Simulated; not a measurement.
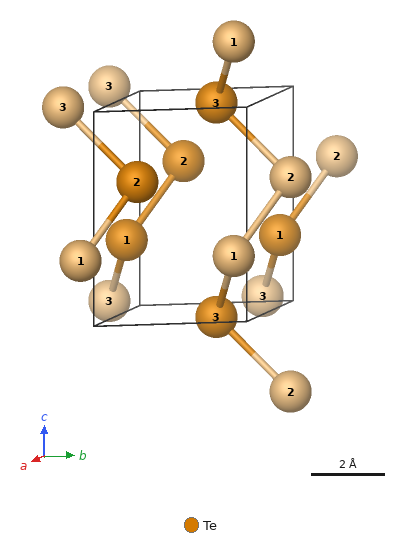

Fig. 1: The structure as given in the input (ball-and-stick view of the cell of the calculation, seen slightly off an axis; neighbours outside the cell are drawn fainter; atoms are numbered from 1 in the order of the input). Near neighbours in the crystal (not all of them lie inside the picture): Te has 2 Te at 2.91 Å.

# Run report: Te, phonon calculation

- system: Te (P3₁21, 3 atoms in the cell)
- method: DFT, PBEsol, PAW with the program's default frozen-core files, scalar-relativistic; harmonic phonons by finite displacements, no spin polarisation

The structure derives from an entry of the Crystallography Open Database. It belongs to a series of runs on one base structure; here: zone-centre phonons by PAW. Figures and captions count atoms from 1; the log counts them from 0 in places.

The program's output
```
Engine: dft, x86_64-unknown-linux-gnu
Pseudopotentials: kind: paw
Pseudopotential: Te, paw, valence charge 16, recommended cutoff 420 eV (normal), Te.paw
Functional definition: PBEsol
  exchange = pbesol_x
  correlation = pbesol_c
Crystal: 3 atoms, lattice volume = 96.046 Å³
Basis set: ecut = 420 eV, 1897 PW (Γ), exchange–correlation on 60×60×80 points (8 copies of the dense FFT grid, shifted against one another)
Bands: 29, of which v1, the nominal top of the filled ones, is band 24 counted from 1 (23 counted from 0)
Symmetry: 6 space group operations
k-points: 72 of 600 (time reversal used)
Non-local potential: Te, projectors of the file, l = 0: 2, l = 1: 2, l = 2: 2, l = 3: 2
PAW form: soft (Blöchl's): semilocal exchange-correlation on the pseudo side does not see the compensation charge
PAW frozen core: Te, regenerated for the run's functional, and the local potential with it (the file was generated under x = pbe(κ = 0.804, μ = 0.2195149727645171), c = pbe(β = 0.06672455060314922))
PAW one-centre angular grid: Te, 590 points (default); XC on 64 Gauss nodes
Initial density: superposition of atomic densities (neutral atoms: chi_scale 0, normalization atom), corrected by the library's trained network
Initial wavefunctions: pseudopotential atomic-orbital guess
Functional: x = pbesol(κ = 0.804, μ = 0.12345679012345678), c = pbesol(β = 0.046)
SCF iter   1: F=—  HF=-20704.541369 eV  |F-HF|=—  |Δ(HF+E_count)|=         —  Δρ=2.01e-3  dr2=2.42e-3  ethr=1.77e-3  ⟨swp⟩=4.9  Hψ=7480  notcnv=0  defer=203
preconditioner: auto → Resta (q_TF=auto, 2.430 Å⁻¹)  ε∞=4.4  [insulator: Δε(μ)=0.328 eV  Ē_g=8.699 eV  n_scr=22 (ndim 8)  ℏωp=16.1 eV  f_vac=0.016  ε∞_Penn≈4.4]
SCF iter   2: F=—  HF=-20704.537829 eV  |F-HF|=—  |Δ(HF+E_count)|=   3.54e-3  Δρ=1.10e-3  dr2=6.92e-4  ethr=5.04e-6  ⟨swp⟩=3.0  Hψ=4423  notcnv=0  defer=216
SCF iter   3: F=—  HF=-20704.537907 eV  |F-HF|=—  |Δ(HF+E_count)|=   7.81e-5  Δρ=2.43e-4  dr2=5.21e-5  ethr=1.44e-6  ⟨swp⟩=2.0  Hψ=3889  notcnv=0  defer=215
SCF iter   4: F=—  HF=-20704.537891 eV  |F-HF|=—  |Δ(HF+E_count)|=   1.56e-5  Δρ=1.14e-4  dr2=1.48e-5  ethr=1.09e-7  ⟨swp⟩=2.0  Hψ=3743  notcnv=0  defer=214
SCF iter   5: F=—  HF=-20704.537900 eV  |F-HF|=—  |Δ(HF+E_count)|=   8.12e-6  Δρ=3.84e-5  dr2=1.72e-6  ethr=3.09e-8  ⟨swp⟩=2.0  Hψ=2365  notcnv=0  defer=182
SCF iter   6: F=—  HF=-20704.537901 eV  |F-HF|=—  |Δ(HF+E_count)|=   1.56e-6  Δρ=7.63e-6  dr2=6.86e-8  ethr=3.58e-9  ⟨swp⟩=2.0  Hψ=2664  notcnv=0  defer=129
SCF iter   7: F=—  HF=-20704.537901 eV  |F-HF|=—  |Δ(HF+E_count)|=   3.75e-8  Δρ=1.75e-6  dr2=2.34e-9  ethr=1.43e-10  ⟨swp⟩=3.0  Hψ=3744  notcnv=0  defer=130
SCF iter   8: F=-20704.537901 eV  HF=-20704.537901 eV  |F-HF|=2.91e-11  |Δ(HF+E_count)|=  6.11e-10  Δρ=2.39e-7  dr2=4.14e-11  ethr=1.00e-12  ⟨swp⟩=10.9  Hψ=13092  notcnv=0
SCF 1 converged in 8 iterations: F = -20704.537901 eV  dr2 = 4.14e-11
  greatest PAW one-centre occupation: 0.998 electrons in one spin orbital (limit 2), on the Te atom at site 1 (counted from 0), in its partial waves of l = 2
Symmetry: 1 space group operations
k-points: 304 of 600 (time reversal used)
Initial density: handed on by an earlier stage of this run
Initial wavefunctions: those handed on with the density
iter 1 solved again at ethr=6.83e-8 eV; its pass at ethr=3.10e-3 eV (dr2=3.28e-5 eV) is discarded
SCF iter   1: F=—  HF=-20704.537889 eV  |F-HF|=—  |Δ(HF+E_count)|=         —  Δρ=8.02e-5  dr2=1.96e-5  ethr=6.83e-8  ⟨swp⟩=3.0  Hψ=39481  notcnv=0  defer=712
preconditioner: auto → Resta (q_TF=auto, 2.430 Å⁻¹)  ε∞=4.4  [insulator: Δε(μ)=0.325 eV  Ē_g=8.699 eV  n_scr=22 (ndim 8)  ℏωp=16.1 eV  f_vac=0.011  ε∞_Penn≈4.4]
SCF iter   2: F=—  HF=-20704.537886 eV  |F-HF|=—  |Δ(HF+E_count)|=   2.35e-6  Δρ=3.11e-5  dr2=1.14e-6  ethr=4.09e-8  ⟨swp⟩=2.0  Hψ=9380  notcnv=0  defer=540
SCF iter   3: F=—  HF=-20704.537886 eV  |F-HF|=—  |Δ(HF+E_count)|=   2.44e-8  Δρ=1.43e-5  dr2=1.98e-7  ethr=2.38e-9  ⟨swp⟩=2.5  Hψ=10897  notcnv=0  defer=309
SCF iter   4: F=—  HF=-20704.537886 eV  |F-HF|=—  |Δ(HF+E_count)|=   1.30e-8  Δρ=2.67e-6  dr2=9.15e-9  ethr=4.13e-10  ⟨swp⟩=2.0  Hψ=9989  notcnv=0  defer=308
SCF iter   5: F=—  HF=-20704.537886 eV  |F-HF|=—  |Δ(HF+E_count)|=   1.47e-9  Δρ=7.04e-7  dr2=5.42e-10  ethr=1.91e-11  ⟨swp⟩=2.0  Hψ=11163  notcnv=0  defer=308
SCF iter   6: F=—  HF=-20704.537886 eV  |F-HF|=—  |Δ(HF+E_count)|=  2.95e-10  Δρ=1.52e-7  dr2=2.21e-11  ethr=1.13e-12  ⟨swp⟩=2.1  Hψ=10953  notcnv=0  defer=308
SCF iter   7: F=-20704.537886 eV  HF=-20704.537886 eV  |F-HF|=1.09e-11  |Δ(HF+E_count)|=  3.64e-12  Δρ=4.40e-8  dr2=2.33e-12  ethr=1.00e-12  ⟨swp⟩=6.0  Hψ=37092  notcnv=0
SCF 2 converged in 7 iterations: F = -20704.537886 eV  dr2 = 2.33e-12
  greatest PAW one-centre occupation: 0.998 electrons in one spin orbital (limit 2), on the Te atom at site 0 (counted from 0), in its partial waves of l = 2
iter 1 solved again at ethr=1.82e-8 eV; its pass at ethr=3.10e-3 eV (dr2=8.75e-6 eV) is discarded
SCF iter   1: F=—  HF=-20704.537921 eV  |F-HF|=—  |Δ(HF+E_count)|=         —  Δρ=5.94e-5  dr2=2.94e-6  ethr=1.82e-8  ⟨swp⟩=3.1  Hψ=43795  notcnv=0  defer=761
preconditioner: auto → Resta (q_TF=auto, 2.430 Å⁻¹)  ε∞=4.4  [insulator: Δε(μ)=0.330 eV  Ē_g=8.700 eV  n_scr=22 (ndim 8)  ℏωp=16.1 eV  f_vac=0.011  ε∞_Penn≈4.4]
SCF iter   2: F=—  HF=-20704.537922 eV  |F-HF|=—  |Δ(HF+E_count)|=   5.82e-7  Δρ=3.12e-5  dr2=7.44e-7  ethr=6.12e-9  ⟨swp⟩=2.0  Hψ=15322  notcnv=0  defer=350
SCF iter   3: F=—  HF=-20704.537922 eV  |F-HF|=—  |Δ(HF+E_count)|=   1.23e-7  Δρ=5.10e-6  dr2=2.35e-8  ethr=1.55e-9  ⟨swp⟩=2.8  Hψ=14336  notcnv=0  defer=354
SCF iter   4: F=—  HF=-20704.537922 eV  |F-HF|=—  |Δ(HF+E_count)|=  6.18e-10  Δρ=1.19e-6  dr2=2.07e-9  ethr=4.90e-11  ⟨swp⟩=2.8  Hψ=14985  notcnv=0  defer=354
SCF iter   5: F=—  HF=-20704.537922 eV  |F-HF|=—  |Δ(HF+E_count)|=  1.20e-10  Δρ=4.49e-7  dr2=3.65e-10  ethr=4.31e-12  ⟨swp⟩=2.8  Hψ=14856  notcnv=0  defer=354
SCF iter   6: F=—  HF=-20704.537922 eV  |F-HF|=—  |Δ(HF+E_count)|=  7.28e-12  Δρ=1.09e-7  dr2=1.37e-11  ethr=1.00e-12  ⟨swp⟩=2.9  Hψ=14544  notcnv=0  defer=354
SCF iter   7: F=-20704.537922 eV  HF=-20704.537922 eV  |F-HF|=0.00e0  |Δ(HF+E_count)|=  3.64e-12  Δρ=2.29e-8  dr2=5.10e-13  ethr=1.00e-12  ⟨swp⟩=6.0  Hψ=36592  notcnv=0
SCF 3 converged in 7 iterations: F = -20704.537922 eV  dr2 = 5.10e-13
iter 1 solved again at ethr=1.81e-12 eV; its pass at ethr=3.10e-3 eV (dr2=8.68e-10 eV) is discarded
SCF iter   1: F=—  HF=-20704.537865 eV  |F-HF|=—  |Δ(HF+E_count)|=         —  Δρ=6.92e-7  dr2=3.25e-10  ethr=1.81e-12  ⟨swp⟩=3.0  Hψ=44202  notcnv=0  defer=304
preconditioner: auto → Resta (q_TF=auto, 2.430 Å⁻¹)  ε∞=4.4  [insulator: Δε(μ)=0.325 eV  Ē_g=8.698 eV  n_scr=22 (ndim 8)  ℏωp=16.1 eV  f_vac=0.011  ε∞_Penn≈4.4]
SCF iter   2: F=—  HF=-20704.537866 eV  |F-HF|=—  |Δ(HF+E_count)|=   9.28e-7  Δρ=3.43e-7  dr2=8.08e-11  ethr=1.00e-12  ⟨swp⟩=2.3  Hψ=15756  notcnv=0  defer=304
SCF iter   3: F=—  HF=-20704.537866 eV  |F-HF|=—  |Δ(HF+E_count)|=  2.55e-11  Δρ=9.74e-8  dr2=8.89e-12  ethr=1.00e-12  ⟨swp⟩=1.0  Hψ=8512  notcnv=0  defer=304
SCF iter   4: F=-20704.537866 eV  HF=-20704.537866 eV  |F-HF|=3.64e-12  |Δ(HF+E_count)|=  7.28e-12  Δρ=2.14e-8  dr2=5.71e-13  ethr=1.00e-12  ⟨swp⟩=6.0  Hψ=36498  notcnv=0
SCF 4 converged in 4 iterations: F = -20704.537866 eV  dr2 = 5.71e-13
  greatest PAW one-centre occupation: 0.998 electrons in one spin orbital (limit 2), on the Te atom at site 2 (counted from 0), in its partial waves of l = 2
SCF converged after 8 iterations
Free energy (F): -20704.537901 eV
Harris-Foulkes:  -20704.537901 eV  (|F-HF|=2.91e-11)
Internal energy: -20704.537901 eV  (E = F + TS)
E sigma→0 (E₀):  -20704.537901 eV
Fermi energy:    9.463328 eV
--- Per-component energies (eV) ---
  E_band       = -765.016002
  E_kinetic    = 542.072804
  E_local      = -3626.254030  (includes V_loc(G=0)·N_el)
  E_nonlocal   = -924.198808
  E_hartree    = 2347.361001
  E_xc         = -370.339512
  E_vxc        = -312.664190  (∫ρ·V_xc dr)
  E_paw        = -13752.861138  (= ΣΔE_a)
  E_vpaw       = -1138.692832  (= ΣTr[D̂ρ^β])
  E_aug_tail   = -0.000621  (compensation charges beyond the density's cutoff)
  E_ewald      = -4921.442043
  E_core_change = 1.124446  (= ΣΔE_core)
  E_smearing   = -0.000000  (= −TS)
  E_closure    = -0.000000  (closes the sum)
  Σ components = -20704.537901   (vs F -20704.537901, Δ=0.00e0)
--- Forces (eV/Å), atoms counted from 1 ---
  atom   1  Te    -0.01585538     0.00000000    -0.00000000
  atom   2  Te     0.00792769    -0.01373116    -0.00000000
  atom   3  Te     0.00792769     0.01373116    -0.00000000
  max |Σ_I F_I| component: 1.16e-17 eV/Å
--- Band table (eV; the first three rows and the last of 72) ---
  k-point 0: bands = ["-27.8679", "-27.8679", "-27.8257", "-27.8257", "-27.8248", "-27.7623", "-27.7116", "-27.7116", "-27.7107", "-27.6856", "-27.6789", "-27.6789", "-27.6563", "-27.6450", "-27.6450", "-4.3695", "-0.9755", "-0.9755", "6.6059", "6.9511", "6.9511", "7.7667", "7.7667", "8.4020", "10.5607", "10.5607", "11.2218", "14.3944", "14.3944"]
  k-point 1: bands = ["-27.8773", "-27.8557", "-27.8300", "-27.8256", "-27.8197", "-27.7679", "-27.7131", "-27.7110", "-27.7095", "-27.6851", "-27.6793", "-27.6793", "-27.6537", "-27.6489", "-27.6418", "-4.2676", "-1.9400", "0.0328", "6.4216", "6.6479", "7.0815", "7.8833", "8.0322", "8.4498", "10.3255", "10.3679", "10.9283", "13.8138", "15.2032"]
  k-point 2: bands = ["-27.8831", "-27.8431", "-27.8328", "-27.8282", "-27.8109", "-27.7816", "-27.7135", "-27.7119", "-27.7074", "-27.6838", "-27.6804", "-27.6801", "-27.6520", "-27.6481", "-27.6409", "-3.9641", "-2.7831", "0.9132", "5.7847", "6.7553", "7.0028", "8.1407", "8.4695", "8.5842", "9.9158", "9.9890", "10.3248", "13.3757", "14.7204"]
  k-point 71: bands = ["-27.8834", "-27.8318", "-27.8311", "-27.8284", "-27.7948", "-27.7938", "-27.7154", "-27.7147", "-27.7027", "-27.6876", "-27.6792", "-27.6783", "-27.6627", "-27.6618", "-27.6279", "-2.3213", "-2.1939", "-0.9514", "3.9997", "4.1225", "4.3804", "8.5724", "9.1115", "9.4633", "9.9703", "10.5994", "10.6508", "15.1472", "15.8423"]
--- Phonons: 3 displaced members + reference (amplitude 0.0025 Å, Σ member SCF iterations 18) ---
  symmetry images taken by strict's conditions (phonons.symmetry_images: auto; settled by no image being taken that strict refuses)
  ASR residual: 5.786e-5 → 0.000e0 eV/Å²; symmetrization residual: 7.552e-5 eV/Å²
  largest component of a force at the reference: 1.6e-2 eV/Å
  ASR residual per site (eV/Å²): 5.79e-5 5.01e-5 5.01e-5
  Γ frequencies (cm⁻¹): 0.00 0.00 0.00 80.43 80.43 88.77 96.55 124.87 124.87
  density of states and harmonic sums: on the 17×17×11 q-mesh, interpolated from the force constants of a 1×1×1 supercell (no non-analytic term)
  largest difference from the sums on the solved wave vectors: F 6.67e-1 eV, S 8.70e-4 and C_V 2.04e-4 eV/K
  zero-point energy: 0.040393 eV/cell   skipped modes (ω ≤ 0): 213, of them read as no rigid motion or as one in doubt: 210 (6.354e-1 modes/cell left out, lowest -10.20 cm⁻¹)   left out of the sums: 7.07e-2 of the cell's modes: C_V's classical limit lies that fraction below 3 k_B per atom; for a crystal, a wire or a layer, F and S can be off by more, and a phonons.interpolated_qmesh denser along its periods is the remedy for the sampling
```

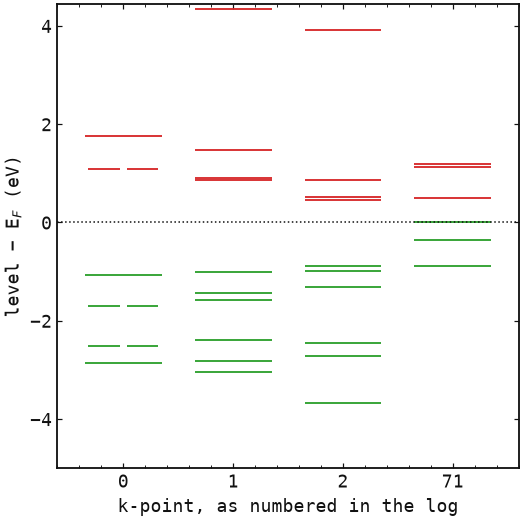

Fig. 2: Kohn–Sham levels near the Fermi level (dotted) at the few k-points that the log prints; levels within 0.02 eV of each other stand side by side. Among these points the highest filled and lowest empty levels are 0.45 eV apart; the gap on the full mesh, 0.33 eV, has an edge at a point that isn't printed.

The run was set up as follows.

Input file
```yaml
crystal:
  lattice:
    - [4.318681583, 0.0, 0.0]
    - [-2.1593407915, 3.74008796173, 0.0]
    - [0.0, 0.0, 5.94627432099]
  atoms:
    - { symbol: Te, position: [0.284920597056, 0.0, 0.333333333333] }
    - { symbol: Te, position: [0.0, 0.284920597056, 0.666666666667] }
    - { symbol: Te, position: [0.715079402944, 0.715079402944, 0.0] }
kpoints:
  mp_grid: { grid: [10, 10, 6] }
scf:
  occupations: { method: fixed }
hamiltonian:
  xc: pbesol
  pseudopotentials: { kind: paw }
phonons:
  supercell: [1, 1, 1]
```

Run as:
```bash
dft run input.yaml --threads 1 --pin off --max-ram 3072MiB --backend cpu --events-out ev --progress --plain --runs-dir out
```

Results in brief

| quantity | value |
| --- | --- |
| outcome | converged |
| space group (tolerance 0.01 Å) | P3₁21 (152) |
| electrons treated | 48 |
| free energy | −20704.5379 eV |
| Fermi energy | 9.463 eV |
| gap on the k-point mesh | 0.33 eV |
| largest force (length of the vector) | 0.016 eV/Å |
| hardware | 1 thread of Intel Xeon (Sapphire Rapids), 64 GiB of memory available, shared host |
| wall time | 1.9 min |
| peak memory | 0.91 GiB |
